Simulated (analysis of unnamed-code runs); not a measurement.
# Gap states of Bi_S in a monolayer of ZrS₃

Bi on an S site (Bi_S) in a single layer of ZrS₃, cut from the P2₁/m crystal, in a cell of 72 atoms before the defect (PBE). Dots mark filled levels, one electron each.

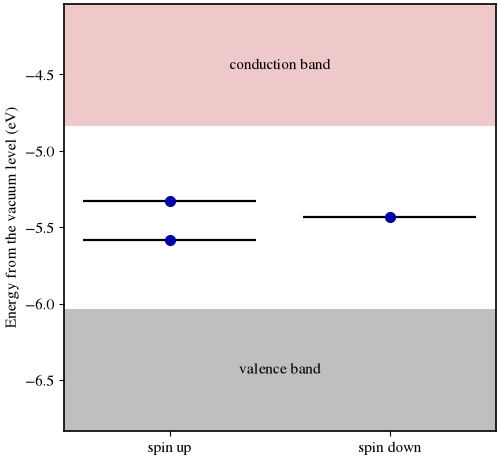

The host's gap runs from 6.03 to 4.84 eV below the vacuum, so it is 1.19 eV wide. PBE makes the gap too small as a rule. More than 0.15 eV from its edges the defect has three filled levels, 0.45 eV (spin up), 0.60 eV (spin down) and 0.70 eV (spin up) above the valence edge, and no empty one. With a total moment of 1 μB the two spins have different levels. The neutral defect costs 1.65 eV under S-rich and 0.01 eV under Zr-rich conditions, with Bi taken from the pure element. Only a total moment of 1 μB was run, so a state with another moment may lie lower. The layer was cut from the bulk crystal; whether it can stand alone isn't tested. These are one-particle levels of the neutral defect at the zone centre; they show where charge could go, not at which Fermi level the charge changes.

Unless a measurement is named, the values are calculated.

Measured cost of this study's runs, whether or not they are used above (cutoff 420 eV), all on 4 threads of Arm Neoverse V1, shared host:

| run | level | formula | atoms | k-mesh | wall time |
| --- | --- | --- | --- | --- | --- |
| cell relaxation | PBE | ZrS3 | 8 | 7×9×1 | 48 s |
| SCF | PBE | ZrS3 | 72 | 1×1×1 | 24 s |
| relaxation of atoms | PBE | ZrS3 | 72 | 1×1×1 | 1.8 min |
| SCF and bands | PBE | ZrS3 | 8 | 3×3×1 | 20 s |
| relaxation of atoms | PBE, spin-polarised | Zr18BiS53 | 72 | 1×1×1 | 8.7 min |
| SCF and DOS | PBE, spin-polarised | Zr18BiS53 | 72 | 1×1×1 | 6 min |
